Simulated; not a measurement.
Field-gradient calculation of Co

The run: field-gradient calculation of Co (P-1, 2 atoms in the cell). Method and program: DFT, PBEsol, PAW with the program's default frozen-core files, scalar-relativistic, spin-polarised.

The structure derives from an entry of the Crystallography Open Database. It belongs to a series of runs on one base structure; here: equal xy, yz and zx shear strains of -3 %, PAW files. Figures and captions count atoms from 1; the log counts them from 0 in places.

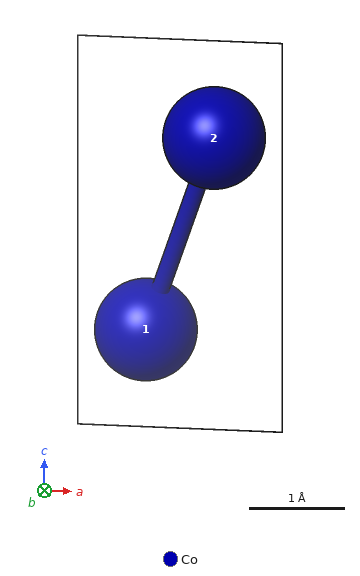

Fig. 1: The input geometry (ball-and-stick view of the cell of the calculation, along the b axis; atoms are numbered from 1 in the order of the input).

## Input
```yaml
crystal:
  lattice:
    - [2.5190008694, -0.037785013, -0.037785013]
    - [-1.2922232159, 2.2004112516, -0.0138302747]
    - [-0.061365, -0.061365, 4.091]
  atoms:
    - { symbol: Co, position: [0.3333333333, 0.6666666667, 0.25], spin: 2.0 }
    - { symbol: Co, position: [0.6666666667, 0.3333333333, 0.75], spin: 2.0 }
magnetization:
  spin_polarized: true
kpoints:
  mp_grid: { grid: [19, 19, 10] }
scf:
  occupations: { method: fermi_dirac, width: 0.05 }
hamiltonian:
  xc: pbesol
  pseudopotentials: { kind: paw }
output:
  forces: true
  stress: true
  eigenvalues: true
  efg: { contact_densities: true }
```

Run as:
```bash
dft run input.yaml --threads 1 --pin off --max-ram 3072MiB --backend cpu --events-out ev --progress --plain --runs-dir out
```

## Log
```
Engine: dft, aarch64-unknown-linux-gnu
Pseudopotentials: kind: paw
Pseudopotential: Co, paw, valence charge 17, recommended cutoff 420 eV (normal), Co.paw
Functional definition: PBEsol
  exchange = pbesol_x
  correlation = pbesol_c
Crystal: 2 atoms, lattice volume = 22.466 Å³
Basis set: ecut = 420 eV, 433 PW (Γ), exchange–correlation on 36×36×60 points (8 copies of the dense FFT grid, shifted against one another)
Bands: 23, of which v1, the nominal top of the filled ones, is band 17 counted from 1 (16 counted from 0)
Symmetry: 2 space group operations
Space group: P-1 (ITA 2), of the structure as read, at distance tolerance 2.8e-5 Å
Magnetic group: BNS 2.4 (UNI 4), of the structure as read, at distance tolerance 2.8e-5 Å
k-points: 1806 of 3610
Non-local potential: Co, projectors of the file, l = 0: 3, l = 1: 2, l = 2: 3, l = 3: 1
PAW form: soft (Blöchl's): semilocal exchange-correlation on the pseudo side does not see the compensation charge
PAW frozen core: Co, regenerated for the run's functional, and the local potential with it (the file was generated under x = pbe(κ = 0.804, μ = 0.2195149727645171), c = pbe(β = 0.06672455060314922))
PAW one-centre angular grid: Co, 590 points (default); XC on 64 Gauss nodes
Initial density: superposition of atomic densities (chi_scale 0.1, normalization cell)
Starting moments: Σ|m| = 4 μB on 2 of 2 sites
Initial wavefunctions: pseudopotential atomic-orbital guess
Functional: x = pbesol(κ = 0.804, μ = 0.12345679012345678), c = pbesol(β = 0.046)
SCF iter   1: F=—  HF=-10185.573761 eV  |F-HF|=—  |Δ(HF+E_count)|=         —  Δρ=8.57e-2 (↑6.20e-2 ↓8.57e-2)  dr2=2.74e0  dr2_m=5.69e-2  M=3.504 μB ∫|m|=3.651 μB  β_m=0.30  ethr=3.10e-3  ⟨swp⟩=5.5  Hψ=312006  notcnv=0
Mixer restart at iter 1: flushing history
preconditioner: auto → none  [metal: Δε(μ)=0.003 eV  Ē_g=8.857 eV  σ=0.050 eV  W_gap=0.02  n_scr=8 (ndim 8)  ℏωp=33.2 eV  f_vac=0.000  D(μ)=1.73/eV (n_scr^D=22)  sad-step TF]
SCF iter   2: F=—  HF=-10184.662931 eV  |F-HF|=—  |Δ(HF+E_count)|=   9.11e-1  Δρ=3.15e-2 (↑1.08e-2 ↓3.15e-2)  dr2=1.92e-1  dr2_m=5.59e-2  M=3.510 μB ∫|m|=3.700 μB  β_m=0.35  ethr=3.10e-3  ⟨swp⟩=2.5  Hψ=157091  notcnv=0  defer=1880
SCF iter   3: F=—  HF=-10185.132200 eV  |F-HF|=—  |Δ(HF+E_count)|=   4.69e-1  Δρ=1.56e-2 (↑1.56e-2 ↓7.35e-3)  dr2=1.77e-2  dr2_m=1.79e-2  M=3.445 μB ∫|m|=3.678 μB  β_m=0.52  ethr=5.64e-4  ⟨swp⟩=2.2  Hψ=114357  notcnv=0  defer=1880
SCF iter   4: F=—  HF=-10185.658667 eV  |F-HF|=—  |Δ(HF+E_count)|=   5.26e-1  Δρ=1.38e-2 (↑1.38e-2 ↓1.06e-2)  dr2=6.83e-2  dr2_m=3.16e-3  M=3.375 μB ∫|m|=3.645 μB  β_m=0.52  ethr=5.22e-5  ⟨swp⟩=2.5  Hψ=153056  notcnv=0  defer=1880
SCF iter   5: F=—  HF=-10185.853950 eV  |F-HF|=—  |Δ(HF+E_count)|=   1.95e-1  Δρ=3.64e-3 (↑3.64e-3 ↓2.90e-3)  dr2=5.39e-3  dr2_m=4.33e-4  M=3.326 μB ∫|m|=3.619 μB  β_m=0.74  ethr=5.22e-5  ⟨swp⟩=2.0  Hψ=168501  notcnv=0  defer=1736
SCF iter   6: F=—  HF=-10185.880175 eV  |F-HF|=—  |Δ(HF+E_count)|=   2.62e-2  Δρ=5.52e-4 (↑5.24e-4 ↓5.52e-4)  dr2=9.88e-5  dr2_m=4.47e-5  M=3.302 μB ∫|m|=3.608 μB  β_m=0.86  ethr=1.58e-5  ⟨swp⟩=2.3  Hψ=159930  notcnv=0  defer=1393
SCF iter   7: F=—  HF=-10185.881240 eV  |F-HF|=—  |Δ(HF+E_count)|=   1.06e-3  Δρ=3.95e-4 (↑3.95e-4 ↓3.06e-4)  dr2=2.19e-4  dr2_m=9.01e-6  M=3.296 μB ∫|m|=3.606 μB  β_m=0.86  ethr=2.91e-7  ⟨swp⟩=2.2  Hψ=150271  notcnv=0  defer=1313
SCF iter   8: F=—  HF=-10185.881197 eV  |F-HF|=—  |Δ(HF+E_count)|=   4.32e-5  Δρ=1.16e-4 (↑9.04e-5 ↓1.16e-4)  dr2=4.31e-7  dr2_m=2.09e-6  M=3.294 μB ∫|m|=3.605 μB  β_m=0.93  ethr=2.91e-7  ⟨swp⟩=2.0  Hψ=113986  notcnv=0  defer=1311
SCF iter   9: F=—  HF=-10185.881197 eV  |F-HF|=—  |Δ(HF+E_count)|=   3.83e-7  Δρ=1.87e-5 (↑7.59e-6 ↓1.87e-5)  dr2=2.28e-8  dr2_m=2.19e-8  M=3.294 μB ∫|m|=3.605 μB  β_m=0.87  ethr=1.27e-9  ⟨swp⟩=2.4  Hψ=135975  notcnv=0  defer=1304
SCF iter  10: F=-10185.881197 eV  HF=-10185.881197 eV  |F-HF|=5.72e-9  |Δ(HF+E_count)|=   5.61e-9  Δρ=5.77e-6 (↑2.68e-6 ↓5.77e-6)  dr2=6.83e-9  dr2_m=7.15e-10  M=3.294 μB ∫|m|=3.605 μB  ethr=6.69e-11  ⟨swp⟩=2.4  Hψ=262103  notcnv=0
SCF 1 converged in 10 iterations: F = -10185.881197 eV  dr2 = 6.83e-9
  greatest PAW one-centre occupation: 1.001 electrons in one spin orbital (limit 2), on the Co atom at site 1 (counted from 0), in its partial waves of l = 1
```

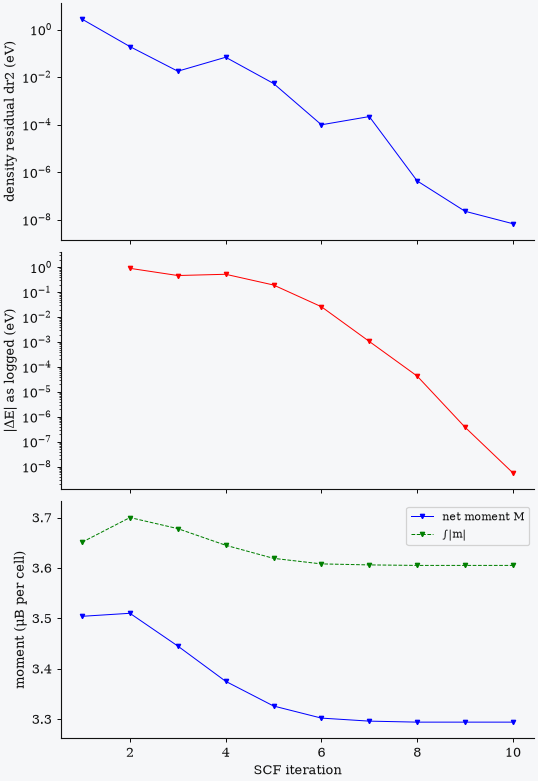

Fig. 2: Convergence of the self-consistent field: density residual dr2, size of the energy change and magnetic moment against the SCF iteration. The residual falls unevenly and jumps up by a factor of two or more 2 times on the way down. The net moment goes from 3.5 to 3.3 μB per cell.

```
SCF converged after 10 iterations
Magnetization: 3.2943 μB (18.6471 up, 15.3529 down)
Absolute magnetization: 3.6057 μB (∫|ρ↑−ρ↓|, with the PAW one-centre terms)
Spin contamination: 0.0550 ħ² per cell (⟨S²⟩ above its minimum at these occupations)
Per-site moments (μB) at R_I (Å): [(1.720366243553829, 1.0108767291674676), (1.7203662435538285, 1.0108767291674676)]
Free energy (F): -10185.881197 eV
Harris-Foulkes:  -10185.881197 eV  (|F-HF|=5.72e-9)
Internal energy: -10185.865373 eV  (E = F + TS)
E sigma→0 (E₀):  -10185.873285 eV
Entropy (-TS):   -0.015824 eV (-7.912 meV/atom)
Fermi energy:    17.759838 eV
--- Per-component energies (eV) ---
  E_band       = -515.309640
  E_kinetic    = 905.040545
  E_local      = -5764.086611  (includes V_loc(G=0)·N_el)
  E_nonlocal   = 911.508003
  E_hartree    = 2406.428600
  E_xc         = -314.502399
  E_vxc        = -407.685850  (∫ρ·V_xc dr)
  E_paw        = -2964.704838  (= ΣΔE_a)
  E_vpaw       = -972.935034  (= ΣTr[D̂ρ^β])
  E_aug_tail   = 0.000118  (compensation charges beyond the density's cutoff)
  E_ewald      = -5365.925630
  E_core_change = 0.376838  (= ΣΔE_core)
  E_smearing   = -0.015824  (= −TS)
  E_closure    = 0.000000  (closes the sum)
  Σ components = -10185.881197   (vs F -10185.881197, Δ=0.00e0)
--- Forces (eV/Å), atoms counted from 1 ---
  atom   1  Co     0.07645301     0.00131642     0.01385519
  atom   2  Co    -0.07645301    -0.00131642    -0.01385519
  max |Σ_I F_I| component: 0.00e0 eV/Å
--- Stress (GPa, compression-positive) ---
      -15.381334       2.952465       2.456836
        2.952465     -15.232509       2.447814
        2.456836       2.447814     -16.374809
  P = ⅓ Tr σ = -15.6629 GPa (-156.629 kbar)
--- PAW observables at the nuclei: V_zz in 10²¹ V/m², potentials from the cell's mean, atoms counted from 1 ---
  atom   1  Co V_zz =    -0.798853   η = 0.1591   by run symmetry: allowed
            electrostatic potential = -3391.755055 V   contact ρ = 114444.127974 e/Å³   contact ρ_s (e/Å³): all electrons -3.483759, valence +1.158247
  atom   2  Co V_zz =    -0.798853   η = 0.1591   by run symmetry: allowed
            electrostatic potential = -3391.755055 V   contact ρ = 114444.127974 e/Å³   contact ρ_s (e/Å³): all electrons -3.483759, valence +1.158247
--- Band table (eV; the first three rows and the last of 3612) ---
  k-point 0 ↑: bands = ["-78.0006", "-77.9512", "-41.5209", "-41.2704", "-41.2554", "-41.2525", "-41.2287", "-41.1868", "8.8731", "12.7000", "15.0655", "15.1351", "15.3360", "15.3775", "15.6003", "15.8211", "15.8883", "16.8615", "16.9001", "17.4982", "23.6733", "39.0863", "40.9971"]
  k-point 1 ↑: bands = ["-77.9994", "-77.9524", "-41.5139", "-41.2695", "-41.2569", "-41.2544", "-41.2296", "-41.1906", "8.9712", "12.6752", "15.0421", "15.1017", "15.3172", "15.3549", "15.5784", "15.8740", "15.9436", "16.8579", "16.8922", "17.1024", "24.2723", "39.0666", "41.0601"]
  k-point 2 ↑: bands = ["-77.9959", "-77.9560", "-41.4935", "-41.2714", "-41.2666", "-41.2515", "-41.2323", "-41.2002", "9.2616", "12.5700", "14.9975", "15.0222", "15.2710", "15.2955", "15.5130", "16.0097", "16.0798", "16.2553", "16.8409", "16.8839", "25.7378", "38.8038", "39.6939"]
  k-point 1805 ↓: bands = ["-75.8714", "-75.8543", "-39.4706", "-39.4223", "-39.3551", "-39.3119", "-39.2522", "-39.2416", "13.7757", "14.4675", "14.8132", "15.7775", "16.6670", "17.0059", "17.2768", "18.8731", "18.9505", "18.9849", "19.7851", "22.7853", "27.0529", "27.7737", "30.7425"]
```

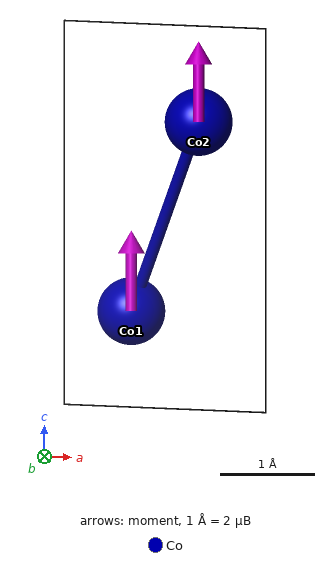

Fig. 3: Magnetic moments of the sites as pink arrows (ball-and-stick view of the cell of the calculation, along the b axis; atoms are numbered from 1 in the order of the input); small moments hardly show. The run is collinear, so the axis drawn is arbitrary. Site moments: Co1, Co2 (1.72 μB). They are counted near the atoms and needn't add up to the moment of the cell.

## Key numbers

```tsv
quantity	value
outcome	converged
space group (tolerance 0.01 Å)	P-1 (2)
electrons treated	34
free energy	−10185.8812 eV
Fermi energy	17.760 eV
net moment of the cell	3.29 μB
integrated absolute moment	3.61 μB
pressure	−15.66 GPa
field gradient V_zz (10²¹ V/m²)	Co −0.80, Co −0.80
largest force (length of the vector)	0.078 eV/Å
hardware	1 thread of Arm Neoverse V2, 128 GiB of memory available, shared host
wall time	2.3 min
peak memory	1.6 GiB
```

## Notes

The cell is under a tension of 15.7 GPa at this level, so it is not at its equilibrium volume.
